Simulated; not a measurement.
# C₂H₅Cl₂GaO: one molecule under many settings, part 2 of 2

Gaussian basis; the settings change from run to run. Earlier steps stand in the parts before.

### 7 PBEsol/def2-TZVPP

This run has charge +1, multiplicity 2, D3(BJ) with three-body dispersion, the search for lower states set to off.

in.yaml

```yaml
crystal:
  periodic: [false, false, false]
  atoms:
    - {symbol: C, position_ang: [-0.096208, -1.391151, 0.568727]}
    - {symbol: C, position_ang: [0.879972, -0.258072, 0.354938]}
    - {symbol: O, position_ang: [0.263070, 1.007107, 0.531102]}
    - {symbol: Ga, position_ang: [-0.658532, 1.789821, -0.747650]}
    - {symbol: Cl, position_ang: [-0.724026, 0.949280, -2.698948]}
    - {symbol: Cl, position_ang: [-1.660460, 3.599140, -0.325312]}
    - {symbol: H, position_ang: [0.415103, -2.355111, 0.504687]}
    - {symbol: H, position_ang: [-0.881573, -1.379229, -0.193074]}
    - {symbol: H, position_ang: [-0.565061, -1.312552, 1.551644]}
    - {symbol: H, position_ang: [1.688028, -0.309342, 1.091715]}
    - {symbol: H, position_ang: [1.339689, -0.339891, -0.637830]}
basis:
  gaussian: {orbitals: def2-TZVPP}
total_charge: 1
magnetization: {spin_polarized: true, initial_magnetization: 1}
hamiltonian: {xc: {name: PBEsol}, dispersion: d3bjatm}
scf: {lower_state_search: off}
output: {forces: true}
```

Command:

```console
$ dft run in.yaml --threads 4 --pin off --events-out ev --progress --plain --max-ram 11315MiB
```

Log, cut to the lines that bear on the results:

```text
Functional definition: PBEsol
  name "PBEsol"
  cite "Perdew et al., Phys. Rev. Lett. 100, 136406 (2008) doi:10.1103/PhysRevLett.100.136406"
  cite "Perdew, Burke & Ernzerhof, Phys. Rev. Lett. 77, 3865 (1996) doi:10.1103/PhysRevLett.77.3865"
  parent pbesol
[...]
1762 factors; their error is unknown
[...]
mean field -81506.33673677 eV, -2995.3026280971 hartree, gradient 2.5e-6 eV, S^2 0.752383; 0 other end points of the search recorded, 0 dependent functions left out
[...]
reference -81506.33678048 eV, -2995.3026297033 hartree; 45, 44 occupied and 250, 251 virtual orbitals, 1762 factors
Total energy: -81506.45800680 eV, -2995.3070846883 hartree
Atom 0 at    -0.096208    -1.391151     0.568727 Å, force    -1.041723    -0.511271     0.129728 eV/Å
Atom 1 at     0.879972    -0.258072     0.354938 Å, force     0.836084     1.300210     0.250951 eV/Å
Atom 2 at     0.263070     1.007107     0.531102 Å, force     0.977249    -1.597438     1.040864 eV/Å
Atom 3 at    -0.658532     1.789821    -0.747650 Å, force    -1.067071     0.994326    -1.549985 eV/Å
Atom 4 at    -0.724026     0.949280    -2.698948 Å, force     0.068338     0.001167     0.287508 eV/Å
Atom 5 at    -1.660460     3.599140    -0.325312 Å, force     0.132330    -0.171458     0.057455 eV/Å
Atom 6 at     0.415103    -2.355111     0.504687 Å, force     0.429276    -0.092424    -0.070438 eV/Å
Atom 7 at    -0.881573    -1.379229    -0.193074 Å, force    -0.151897     0.064171    -0.269287 eV/Å
Atom 8 at    -0.565061    -1.312552     1.551644 Å, force    -0.023131     0.095780     0.295242 eV/Å
Atom 9 at     1.688028    -0.309342     1.091715 Å, force     0.043326    -0.024503     0.488562 eV/Å
Atom 10 at     1.339689    -0.339891    -0.637830 Å, force    -0.202781    -0.058560    -0.660600 eV/Å
Dipole moment:     0.419711    -0.749373     0.380861 e Å
Checks for a lower state left out: stability, starts, cluster_reference, orbital_swaps, neighbouring_geometries, increment
```

Wall time 7 s (4 threads of Intel Xeon Platinum 8488C, shared host); peak memory 0.56 GiB.

Largest force 2.142 eV/Å, ⟨S²⟩ 0.752.

### 8 B3LYP5/6-31G

Edit in.yaml of step 7 so:

```diff
@@ -15,7 +15,3 @@
 basis:
-  gaussian: {orbitals: def2-TZVPP}
-total_charge: 1
-magnetization: {spin_polarized: true, initial_magnetization: 1}
-hamiltonian: {xc: {name: PBEsol}, dispersion: d3bjatm}
-scf: {lower_state_search: off}
-output: {forces: true}
+  gaussian: {orbitals: 6-31G}
+hamiltonian: {xc: {name: B3LYP5}}
```

The command is unchanged.

Log, cut to the lines that bear on the results:

```text
Functional definition: B3LYP5
  name "B3LYP5"
  cite "Stephens, Devlin, Chabalowski & Frisch, J. Phys. Chem. 98, 11623 (1994) doi:10.1021/j100096a001"
  cite "Becke, Phys. Rev. A 38, 3098 (1988) doi:10.1103/PhysRevA.38.3098"
  cite "Lee, Yang & Parr, Phys. Rev. B 37, 785 (1988) doi:10.1103/PhysRevB.37.785"
  cite "Vosko, Wilk & Nusair, Can. J. Phys. 58, 1200 (1980) doi:10.1139/p80-159"
[...]
1029 factors; integrals over basis functions are off by at most 2.0e-4 eV
[...]
mean field -81610.02549449 eV, -2999.1131196603 hartree, gradient 7.5e-5 eV, S^2 0.000000; 0 other end points of the search recorded, 0 dependent functions left out
reference -81610.02577431 eV, -2999.1131299437 hartree; 45, 45 occupied and 47, 47 virtual orbitals, 1029 factors
Total energy: -81610.02577431 eV, -2999.1131299437 hartree
```

It took 1.6 s on 4 threads of Intel Xeon Platinum 8488C, shared host.

### 9 revPBE/aug-cc-pVDZ

This run has multiplicity 3, restricted open-shell orbitals, atoms shaken by 0.15 Å, finite nuclei, D3(BJ) dispersion.

in.yaml

```yaml
crystal:
  periodic: [false, false, false]
  atoms:
    - {symbol: C, position_ang: [-0.137759, -1.395621, 0.578895]}
    - {symbol: C, position_ang: [0.684575, -0.322652, 0.266566]}
    - {symbol: O, position_ang: [0.280913, 0.980590, 0.447615]}
    - {symbol: Ga, position_ang: [-0.731391, 1.833258, -0.531944]}
    - {symbol: Cl, position_ang: [-0.490942, 1.160277, -2.539052]}
    - {symbol: Cl, position_ang: [-1.462784, 3.853002, -0.244385]}
    - {symbol: H, position_ang: [0.457557, -2.041703, 0.761236]}
    - {symbol: H, position_ang: [-1.086358, -1.280323, -0.076092]}
    - {symbol: H, position_ang: [-0.428117, -1.227033, 1.564907]}
    - {symbol: H, position_ang: [1.727882, -0.374069, 1.049769]}
    - {symbol: H, position_ang: [1.121555, -0.386282, -0.651336]}
basis:
  gaussian: {orbitals: aug-cc-pVDZ, nuclear_model: gaussian}
magnetization: {spin_polarized: false, initial_magnetization: 2}
hamiltonian: {xc: {name: revPBE}, dispersion: d3bj}
```

Same command.

Log, cut to the lines that bear on the results:

```text
Functional definition: revPBE
  name "revPBE"
  cite "Zhang & Yang, Phys. Rev. Lett. 80, 890 (1998) doi:10.1103/PhysRevLett.80.890"
  cite "Perdew, Burke & Ernzerhof, Phys. Rev. Lett. 77, 3865 (1996) doi:10.1103/PhysRevLett.77.3865"
[...]
2045 factors; their error is unknown
[...]
mean field -81611.74875629 eV, -2999.1764483636 hartree, gradient 1.7e-6 eV, S^2 2.000000; 12 other end points of the search recorded, 0 dependent functions left out
reference -81611.74887578 eV, -2999.1764527548 hartree; 46, 44 occupied and 158, 160 virtual orbitals, 2045 factors
Total energy: -81612.39992546 eV, -2999.2003783890 hartree
```

Wall time 48 s (4 threads of Intel Xeon Platinum 8488C, shared host); peak memory 0.99 GiB.

### 10 B97/x2c-TZVPPall

Options: charge -1, multiplicity 2.

in.yaml

```yaml
crystal:
  periodic: [false, false, false]
  atoms:
    - {symbol: C, position_ang: [-0.096208, -1.391151, 0.568727]}
    - {symbol: C, position_ang: [0.879972, -0.258072, 0.354938]}
    - {symbol: O, position_ang: [0.263070, 1.007107, 0.531102]}
    - {symbol: Ga, position_ang: [-0.658532, 1.789821, -0.747650]}
    - {symbol: Cl, position_ang: [-0.724026, 0.949280, -2.698948]}
    - {symbol: Cl, position_ang: [-1.660460, 3.599140, -0.325312]}
    - {symbol: H, position_ang: [0.415103, -2.355111, 0.504687]}
    - {symbol: H, position_ang: [-0.881573, -1.379229, -0.193074]}
    - {symbol: H, position_ang: [-0.565061, -1.312552, 1.551644]}
    - {symbol: H, position_ang: [1.688028, -0.309342, 1.091715]}
    - {symbol: H, position_ang: [1.339689, -0.339891, -0.637830]}
basis:
  gaussian: {orbitals: x2c-TZVPPall}
total_charge: -1
magnetization: {spin_polarized: true, initial_magnetization: 1}
hamiltonian: {xc: {name: B97}}
output: {forces: true}
```

Launched as before.

Log, cut to the lines that bear on the results:

```text
Functional definition: B97
  name "B97"
  cite "Becke, J. Chem. Phys. 107, 8554 (1997) doi:10.1063/1.475007"
[...]
      + integral(e_c_pw_opposite_spin*poly(b97_u_opposite, cos0, cos1, cos2))
1800 factors; their error is unknown
[...]
mean field -82221.23241679 eV, -3021.5745597640 hartree, gradient 2.6e-5 eV, S^2 0.751619; 3 other end points of the search recorded, 0 dependent functions left out
[...]
reference -82221.23244629 eV, -3021.5745608481 hartree; 46, 45 occupied and 249, 250 virtual orbitals, 1800 factors
Total energy: -82221.23244629 eV, -3021.5745608481 hartree
Relativity: scalar
Atom 0 at    -0.096208    -1.391151     0.568727 Å, force    -0.196309    -0.376074    -0.012376 eV/Å
Atom 1 at     0.879972    -0.258072     0.354938 Å, force    -0.029377     0.897983     0.259834 eV/Å
Atom 2 at     0.263070     1.007107     0.531102 Å, force     1.585528    -1.555113     1.986193 eV/Å
Atom 3 at    -0.658532     1.789821    -0.747650 Å, force    -0.065783    -0.079395     0.041998 eV/Å
Atom 4 at    -0.724026     0.949280    -2.698948 Å, force    -0.021348    -1.389319    -3.066659 eV/Å
Atom 5 at    -1.660460     3.599140    -0.325312 Å, force    -1.553091     2.947182     0.782645 eV/Å
Atom 6 at     0.415103    -2.355111     0.504687 Å, force     0.080948    -0.235767     0.017223 eV/Å
Atom 7 at    -0.881573    -1.379229    -0.193074 Å, force     0.004494     0.063975     0.046409 eV/Å
Atom 8 at    -0.565061    -1.312552     1.551644 Å, force    -0.056601     0.017234     0.036845 eV/Å
Atom 9 at     1.688028    -0.309342     1.091715 Å, force     0.212530    -0.230243     0.068473 eV/Å
Atom 10 at     1.339689    -0.339891    -0.637830 Å, force     0.039008    -0.060462    -0.160584 eV/Å
Dipole moment:     0.254290    -0.515192     0.201004 e Å
```

Wall time 32 s (4 threads of Intel Xeon Platinum 8488C, shared host); peak memory 1.6 GiB.

Largest force 3.422 eV/Å, ⟨S²⟩ 0.752.

### 11 All runs side by side

```
             level  charge  multiplicity               geometry  functions  energy (eV)   time
 r2SCAN/def2-TZVPP       0             3  relaxed, point charge        295   -81622.722   65 s
   RPBE/cc-pVTZ-DK       0             1                relaxed        271   -82226.652  5.5 s
  SVWN5/def2-TZVPD       0             1                relaxed        305   -81434.951   17 s
PBEsol/aug-cc-pVDZ       0             1                relaxed        204   -81992.365  1.8 s
wB97M-V/cc-pVTZ-DK      -1             2                relaxed        271   -82221.263   65 s
 PBEsol/def2-TZVPP       1             2                relaxed        295   -81506.458    7 s
      B3LYP5/6-31G       0             1                relaxed         92   -81610.026  1.6 s
revPBE/aug-cc-pVDZ       0             3                 shaken        204   -81612.400   48 s
  B97/x2c-TZVPPall      -1             2                relaxed        295   -82221.232   32 s
```

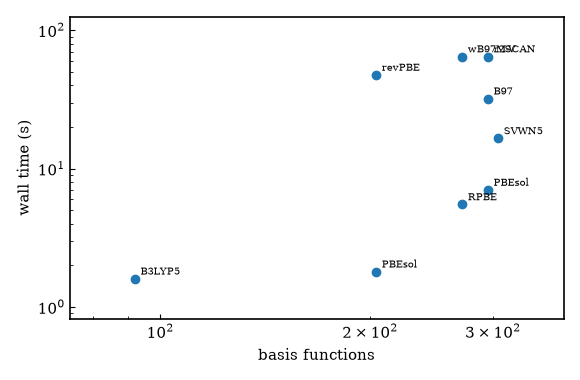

Wall time against the number of basis functions (shared host).

### 12 Summary of results

The summary covers parts 1 to 2.

| quantity | value |
| --- | --- |
| runs | 9 |
| quickest | B3LYP5/6-31G, 1.6 s |
| slowest | r2SCAN/def2-TZVPP, 65 s |
| spread of total energies, same state and geometry | 791.7 eV |

In words: Run time spans a factor of 40, from B3LYP5/6-31G to r2SCAN/def2-TZVPP. The jobs differ in tasks and options as well as level. The totals spread over 792 eV; they can't be compared across methods or bases. Some of these runs are scalar-relativistic and others not, which shifts the totals of all-electron atoms past neon by several eV an atom and more; core potentials, where a basis has them, take the core out of the total altogether. At the PBE0-D4/def2-TZVP geometry and in the same state, the sound runs without point charges leave forces up to 0.69 eV/Å (PBEsol/aug-cc-pVDZ).
